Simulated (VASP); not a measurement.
# Native point defects of GaCo

Aim: formation energies of the vacancies and antisites of GaCo, in the two limits of its composition. The start is a cell from a database of measured crystal structures.

Main program and level: VASP 6.6.1; PBEsol, spin-polarised from a ferromagnetic start (one magnetic atom a cell); plane waves and PAW (Ga, Co), in the first sound run; inputs show where later runs differ.

### 1. The host crystal

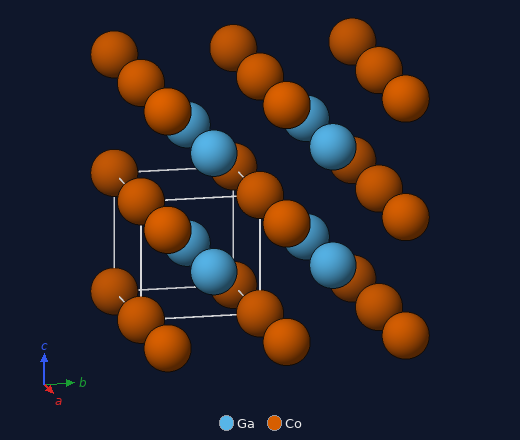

Start, viewed slightly off an axis; gallium blue, cobalt orange. 2×2×2 cells are drawn. Some periodic images of atoms are drawn too.

Coordinates:

```
Ga Co
1.0
     2.87800    0.00000    0.00000
     0.00000    2.87800    0.00000
     0.00000    0.00000    2.87800
Ga Co
1 1
Direct
  0.50000 0.50000 0.50000
  0.00000 0.00000 0.00000
```

### 2. Relaxing the host crystal

The later steps need the crystal at this functional's own lattice; a raised cutoff keeps the stress reliable while the cell changes.

File INCAR:

```
SYSTEM = GaCo
PREC = Accurate
ENCUT = 350
EDIFF = 1E-06
NELM = 120
ISMEAR = 1
SIGMA = 0.15
LREAL = .FALSE.
ALGO = Normal
GGA = PS
NBANDS = 15
ISPIN = 2
MAGMOM = 0 2
LASPH = .TRUE.
LMAXMIX = 4
LORBIT = 11
LWAVE = .FALSE.
LCHARG = .FALSE.
KPAR = 8
IBRION = 2
NSW = 40
ISIF = 3
EDIFFG = -0.02
POTIM = 0.4
```

File POSCAR:

```
GaCo
1.0
    2.8780000000      0.0000000000      0.0000000000
    0.0000000000      2.8780000000      0.0000000000
    0.0000000000      0.0000000000      2.8780000000
Ga Co
1 1
Direct
    0.5000000000      0.5000000000      0.5000000000
    0.0000000000      0.0000000000      0.0000000000
```

File KPOINTS:

```
Automatic mesh
0
Gamma
11 11 11
0 0 0
```

The projector-augmented-wave data sets are Ga and Co (PBE family, release 64).

The run is started by

```sh
$ mpirun -np 8 vasp_std
```

What it wrote:

```text
[banner, memory and clock lines left out]
running    8 mpi-ranks, on    1 nodes
 distrk:  each k-point on    1 cores,    8 groups
 distr:  one band on    1 cores,    1 groups

 POSCAR found type information on POSCAR GaCo
 POSCAR found :  2 types and       2 ions
|                                                                             |
|           W    W    AA    RRRRR   N    N  II  N    N   GGGG   !!!           |
|           W    W   A  A   R    R  NN   N  II  NN   N  G    G  !!!           |
|           W    W  A    A  R    R  N N  N  II  N N  N  G       !!!           |
|           W WW W  AAAAAA  RRRRR   N  N N  II  N  N N  G  GGG   !            |
|           WW  WW  A    A  R   R   N   NN  II  N   NN  G    G                |
|           W    W  A    A  R    R  N    N  II  N    N   GGGG   !!!           |
|                                                                             |
|     For optimal performance we recommend to set                             |
|       NCORE = 2 up to number-of-cores-per-socket                            |
|     NCORE specifies how many cores store one orbital (NPAR=cpu/NCORE).      |
|     This setting can greatly improve the performance of VASP for DFT.       |
|     The default, NCORE=1 might be grossly inefficient on modern             |
|     multi-core architectures or massively parallel machines. Do your        |
|     Unfortunately you need to use the default for GW and RPA                |
|     calculations (for HF NCORE is supported but not extensively tested      |
|     yet).                                                                   |
|                                                                             |

|                                                                             |
|               ----> ADVICE to this user running VASP <----                  |
|                                                                             |
|     You enforced a specific xc type in the INCAR file but a different       |
|     [... a line on the potential file left out ...]
|     I HOPE YOU KNOW WHAT YOU ARE DOING!                                     |
|                                                                             |

 LDA part: xc-table for (Slater+PW92), standard interpolation
 POSCAR, INCAR and KPOINTS ok, starting setup
 FFT: planning ... GRIDC
 FFT: planning ... GRID_SOFT
 FFT: planning ... GRID
 WAVECAR not read
 entering main loop
       N       E                     dE             d eps       ncg     rms          rms(c)
DAV:   1     0.298492921256E+02    0.29849E+02   -0.39289E+03  3480   0.615E+02
DAV:   2    -0.116121170055E+02   -0.41461E+02   -0.37554E+02  3794   0.136E+02
DAV:   3    -0.127186847265E+02   -0.11066E+01   -0.11001E+01  4207   0.250E+01
DAV:   4    -0.127297949896E+02   -0.11110E-01   -0.11109E-01  4308   0.222E+00
DAV:   5    -0.127300177843E+02   -0.22279E-03   -0.22279E-03  4263   0.298E-01    0.115E+01
DAV:   6    -0.142542490202E+02   -0.15242E+01   -0.30625E+01  4067   0.644E+01    0.135E+01
DAV:   7    -0.118200464144E+02    0.24342E+01   -0.16550E+01  4116   0.412E+01    0.299E+00
DAV:   8    -0.117998504433E+02    0.20196E-01   -0.18193E-01  3990   0.317E+00    0.118E+00
DAV:   9    -0.117913644867E+02    0.84860E-02   -0.30603E-02  4582   0.134E+00    0.704E-01
DAV:  10    -0.117904517044E+02    0.91278E-03   -0.16443E-03  4188   0.314E-01    0.190E-01
DAV:  11    -0.117904686385E+02   -0.16934E-04   -0.18676E-04  4144   0.125E-01    0.108E-01
DAV:  12    -0.117904640821E+02    0.45564E-05   -0.67701E-05  3931   0.585E-02    0.304E-02
DAV:  13    -0.117904715528E+02   -0.74707E-05   -0.10223E-05  4194   0.332E-02    0.102E-02
DAV:  14    -0.117904732936E+02   -0.17408E-05   -0.27994E-06  2079   0.122E-02    0.909E-03
DAV:  15    -0.117904748471E+02   -0.15535E-05   -0.46028E-06  1904   0.163E-02    0.631E-03
DAV:  16    -0.117904761468E+02   -0.12997E-05   -0.67617E-06  2011   0.193E-02    0.428E-03
DAV:  17    -0.117904769069E+02   -0.76017E-06   -0.15750E-05  4032   0.287E-02    0.199E-03
DAV:  18    -0.117904771790E+02   -0.27207E-06   -0.43076E-07  1786   0.526E-03
   1 F= -.11790477E+02 E0= -.11790367E+02  d E =-.117905E+02  mag=     0.0568
 curvature:   0.00 expect dE= 0.000E+00 dE for cont linesearch  0.000E+00
 trial: gam= 0.00000 g(F)=  0.000E+00 g(S)=  0.683E-01 ort = 0.000E+00 (trialstep = 0.100E+01)
 search vector abs. value=  0.683E-01
 bond charge predicted
       N       E                     dE             d eps       ncg     rms          rms(c)
DAV:   1    -0.124800399784E+02   -0.68956E+00   -0.78293E+00  4046   0.363E+01    0.731E+00
DAV:   2    -0.131030589448E+02   -0.62302E+00   -0.18171E+01  4158   0.479E+01    0.846E+00
DAV:   3    -0.118250171409E+02    0.12780E+01   -0.85821E+00  4116   0.307E+01    0.126E+00
DAV:   4    -0.118090622831E+02    0.15955E-01   -0.39730E-02  3725   0.133E+00    0.633E-01
DAV:   5    -0.118036169514E+02    0.54453E-02   -0.11442E-02  5302   0.915E-01    0.167E-01
DAV:   6    -0.118036202244E+02   -0.32730E-05   -0.13533E-04  3724   0.116E-01    0.824E-02
DAV:   7    -0.118036388144E+02   -0.18590E-04   -0.40608E-05  4298   0.609E-02    0.259E-02
DAV:   8    -0.118036440675E+02   -0.52531E-05   -0.24278E-05  4052   0.380E-02    0.126E-02
DAV:   9    -0.118036471171E+02   -0.30495E-05   -0.48307E-06  1897   0.191E-02    0.108E-02
DAV:  10    -0.118036535947E+02   -0.64777E-05   -0.10192E-04  4263   0.814E-02    0.606E-03
DAV:  11    -0.118036553596E+02   -0.17649E-05   -0.22225E-06  2170   0.121E-02    0.483E-03
DAV:  12    -0.118036558262E+02   -0.46659E-06   -0.83920E-06  2007   0.226E-02
   2 F= -.11803656E+02 E0= -.11803718E+02  d E =-.131786E-01  mag=    -0.0001
 trial-energy change:   -0.013179  1 .order   -0.011509   -0.068283    0.045265
 step:   0.6221(harm=  0.6014)  dis= 0.00000  next Energy=   -11.812119 (dE=-0.216E-01)
 bond charge predicted
       N       E                     dE             d eps       ncg     rms          rms(c)
DAV:   1    -0.119107239154E+02   -0.10707E+00   -0.11650E+00  3990   0.143E+01    0.272E+00
DAV:   2    -0.120075876189E+02   -0.96864E-01   -0.29510E+00  4186   0.182E+01    0.323E+00
DAV:   3    -0.118154254723E+02    0.19216E+00   -0.10814E+00  4074   0.116E+01    0.452E-01
DAV:   4    -0.118125560009E+02    0.28695E-02   -0.36246E-03  3628   0.453E-01    0.137E-01
DAV:   5    -0.118123336052E+02    0.22240E-03   -0.72841E-04  5318   0.233E-01    0.259E-02
DAV:   6    -0.118123389122E+02   -0.53070E-05   -0.92658E-06  3689   0.287E-02    0.298E-03
DAV:   7    -0.118123388013E+02    0.11096E-06   -0.77088E-08  2247   0.232E-03
   3 F= -.11812339E+02 E0= -.11812341E+02  d E =-.218616E-01  mag=    -0.0000
 curvature:  -0.30 expect dE=-0.302E-06 dE for cont linesearch -0.302E-06
 trial: gam=-0.00383 g(F)=  0.665E-68 g(S)=  0.101E-05 ort = 0.262E-03 (trialstep = 0.924E+00)
 search vector abs. value=  0.115E-09
 reached required accuracy - stopping structural energy minimisation
```

Run time: 15 s. Hardware: 8 MPI ranks of Intel Xeon 6975P-C (Granite Rapids), shared host; peak memory 1.1 GiB; 90 s of CPU time.

The logs omit lines about the potential files and the build; timing stands in the text.

OUTCAR, selected parts (step 2):

```text
ion  position               nearest neighbor table
   1  0.500  0.500  0.500-   2 2.49   2 2.49   2 2.49   2 2.49   2 2.49   2 2.49   2 2.49   2 2.49

  LATTYP: Found a simple cubic cell.
 ALAT       =     2.8780000000

 Subroutine GETGRP returns: Found 48 space group operations
 (whereof 48 operations were pure point group operations)

The static configuration has the point symmetry O_h .

 Found     56 irreducible k-points:

   k-points           NKPTS =     56   k-points in BZ     NKDIM =     56   number of bands    NBANDS=     15

   dimension x,y,z NGX =    18 NGY =   18 NGZ =   18
   dimension x,y,z NGXF=    36 NGYF=   36 NGZF=   36

   ENCUT  =  350.0 eV  25.72 Ry    5.07 a.u.   4.39  4.39  4.39*2*pi/ulx,y,z

   NELECT =      12.0000    total number of electrons

 k-points in reciprocal lattice and weights: Automatic mesh
   0.00000000  0.00000000  0.00000000       0.001
   0.09090909  0.00000000  0.00000000       0.005
   0.18181818  0.00000000  0.00000000       0.005
   0.27272727  0.00000000  0.00000000       0.005
   0.36363636  0.00000000  0.00000000       0.005
   0.45454545  0.00000000  0.00000000       0.005
   0.09090909  0.09090909  0.00000000       0.009
   0.18181818  0.09090909  0.00000000       0.018
   0.27272727  0.09090909  0.00000000       0.018
[...]
0.45454545  0.45454545  0.36363636       0.018
   0.45454545  0.45454545  0.45454545       0.006

 average (electrostatic) potential at core
       1  -9.1438       2 -80.2275

 E-fermi :   7.8859

 spin component 1
 k-point     1 :       0.0000    0.0000    0.0000
  band No.  band energies     occupation
    ...
      2       5.1170      1.00000
      3       5.1170      1.00000
      4       7.1104      1.00000
      5       7.1104      1.00000
      6       7.1104      1.00000
      7      13.2346      0.00000
      8      13.2346      0.00000
      9      13.2346      0.00000
     10      19.1572      0.00000
     11      19.1572      0.00000
    ...

 k-point     2 :       0.0909    0.0000    0.0000
  band No.  band energies     occupation
    ...
      2       5.0861      1.00000
      3       5.1368      1.00000
      4       6.9997      1.00000
      5       6.9997      1.00000
      6       7.1109      1.00000
      7      12.1012      0.00000
      8      13.5252      0.00000
      9      13.5252      0.00000
     10      19.1806      0.00000
     11      19.8483      0.00000
    ...

 k-point     3 :       0.1818    0.0000    0.0000
  band No.  band energies     occupation
    ...
      2       4.8829      1.00000
      3       5.1904      1.00000
      4       6.7319      1.00000
      5       6.7319      1.00000
      6       7.1123      1.00000
      7      10.1558     -0.00000
      8      14.3319      0.00000
      9      14.3319      0.00000
     10      19.2502      0.00000
     11      20.3618      0.00000
    ...

 k-point     4 :       0.2727    0.0000    0.0000
  band No.  band energies     occupation
    ...
      2       4.1621      1.00000
      3       5.2619      1.00000
      4       6.4284      1.00000
      5       6.4284      1.00000
      6       7.1138      1.00000
      7       8.7124     -0.00000
      8      15.5287      0.00000
      9      15.5287      0.00000
     10      19.3613      0.00000
     11      20.7508      0.00000
    ...

 k-point     5 :       0.3636    0.0000    0.0000
  band No.  band energies     occupation
    ...
      2       2.7695      1.00000
      3       5.3293      1.00000
      4       6.1836      1.00000
      5       6.1836      1.00000
      6       7.1153      1.00000
      7       8.1233     -0.02387
      8      17.0012      0.00000
      9      17.0012      0.00000
     10      19.4932      0.00000
     11      21.2726      0.00000
    ...

 k-point     6 :       0.4545    0.0000    0.0000
  band No.  band energies     occupation
    ...
      2       1.1823      1.00000
      3       5.3702      1.00000
      4       6.0497      1.00000
      5       6.0497      1.00000
      6       7.1162      1.00000
      7       7.9924      0.03672
      8      18.5623      0.00000
      9      18.5623      0.00000
     10      19.5924      0.00000
     11      21.1707      0.00000
    ...

  Total       -0.0041737     -0.0041737     -0.0041737     -0.0000000      0.0000000     -0.0000000
  in kB       -0.2917827     -0.2917827     -0.2917827     -0.0000000      0.0000000     -0.0000000
  external PRESSURE =      -0.2917827 kB  Pullay stress =       0.0000000 kB

  energy-cutoff  :      350.00
  volume of cell :       22.92
      direct lattice vectors                 reciprocal lattice vectors
     2.840477499  0.000000000  0.000000000     0.352053484 -0.000000000  0.000000000
     0.000000000  2.840477499 -0.000000000    -0.000000000  0.352053484 -0.000000000
     0.000000000  0.000000000  2.840477499    -0.000000000  0.000000000  0.352053484

 POSITION                                       TOTAL-FORCE (eV/Angst)
 -----------------------------------------------------------------------------------
      1.42024      1.42024      1.42024        -0.000000     -0.000000      0.000000
      0.00000      0.00000      0.00000         0.000000      0.000000      0.000000
 -----------------------------------------------------------------------------------
    total drift:                                0.000000     -0.000000     -0.000000

  FREE ENERGIE OF THE ION-ELECTRON SYSTEM (eV)
  ---------------------------------------------------
  free  energy   TOTEN  =       -11.8123388013 eV

  energy  without entropy=      -11.8123451522  energy(sigma->0) =      -11.81234092

 reached required accuracy - stopping structural energy minimisation

 total charge
# of ion       s       p       d       tot
------------------------------------------
    1        1.091   1.429   0.253   2.774
    2        0.400   0.479   7.535   8.413
--------------------------------------------------
tot          1.491   1.908   7.788  11.186

 magnetization (x)
# of ion       s       p       d       tot
------------------------------------------
    1        0.000   0.000   0.000   0.000
    2       -0.000   0.000  -0.000  -0.000
--------------------------------------------------
tot          0.000   0.000  -0.000  -0.000

[... 6 further parts left out ...]
```

CONTCAR:

```
GaCo
   1.00000000000000
     2.8404774987690824    0.0000000000000000    0.0000000000000000
     0.0000000000000000    2.8404774987690824   -0.0000000000000000
     0.0000000000000000    0.0000000000000000    2.8404774987690824
  Ga              Co
     1     1
Direct
     0.5000000000000000    0.5000000000000000    0.5000000000000000
     0.0000000000000000    0.0000000000000000    0.0000000000000000
```

The moments of the start collapse, so the state is non-magnetic; other starts or orders were not tried. The PAW data sets were made with PBE, which is usual practice but a small mismatch for other functionals. The data set Ga keeps the semicore shell frozen, which is cheaper and a little less accurate. The run keeps the 48 symmetry operations of its start, so it cannot find a distortion of lower symmetry.

Relaxation path:

| step | energy less that of the first step (eV) | largest force (eV/Å) | pressure (GPa) | volume (Å³) |
| --- | --- | --- | --- | --- |
| 1 | 0.0000 | 0.0000 | -7.30 | 23.84 |
| 2 | -0.0132 | 0.0000 | 5.16 | 22.37 |
| 3 | -0.0219 | 0.0000 | -0.03 | 22.92 |

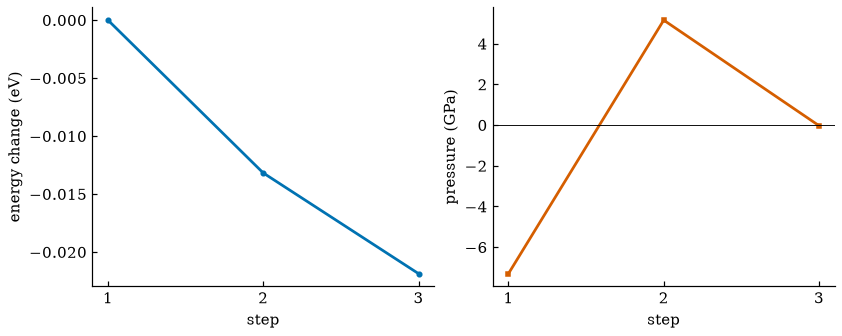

Energy and pressure along the relaxation.

| conventional cell, symmetrised | before | after | change |
| --- | --- | --- | --- |
| a (Å) | 2.878 | 2.840 | -1.3 % |
| b (Å) | 2.878 | 2.840 | -1.3 % |
| c (Å) | 2.878 | 2.840 | -1.3 % |
| volume (Å³/atom) | 11.92 | 11.46 | -3.9 % |

Final coordinates:

```xyz
2
Lattice="2.8405 0.0000 0.0000 0.0000 2.8405 0.0000 0.0000 0.0000 2.8405" Properties=species:S:1:pos:R:3 pbc="T T T"
Ga    1.4202    1.4202    1.4202
Co    0.0000    0.0000    0.0000
```

Numbers from this step:

| Item | Value |
| --- | --- |
| electronic cycles | 37 |
| electrons | 12 |
| free energy (TOTEN) | -11.81 eV |
| Fermi energy | 7.886 eV |
| metallic | yes |

The spin moment in the PAW sphere vanishes on all atoms.

The run ended after 3 ionic steps, 0.022 eV below its first step, once forces and stress met EDIFFG = -0.02.

[end of part 1 of 7]

[Lines on the potential files, build, host, timing and source positions are cut from VASP's logs without a mark.]

[Logs are printed without paths, hosts, clocks, repeated set-up lines and the standing remarks that a program may print on its own settings, such as how far it seeks lower states.]

[Hosts, paths, dates, database ids (printed as entryN), source tags and the programs' standing remarks are cut or masked in the printed files.]

[Runs that stopped without an error message from VASP are left out.]

[In band tables of VASP the shares of atoms and orbitals are scaled to a sum of 1 inside the atoms' spheres.]
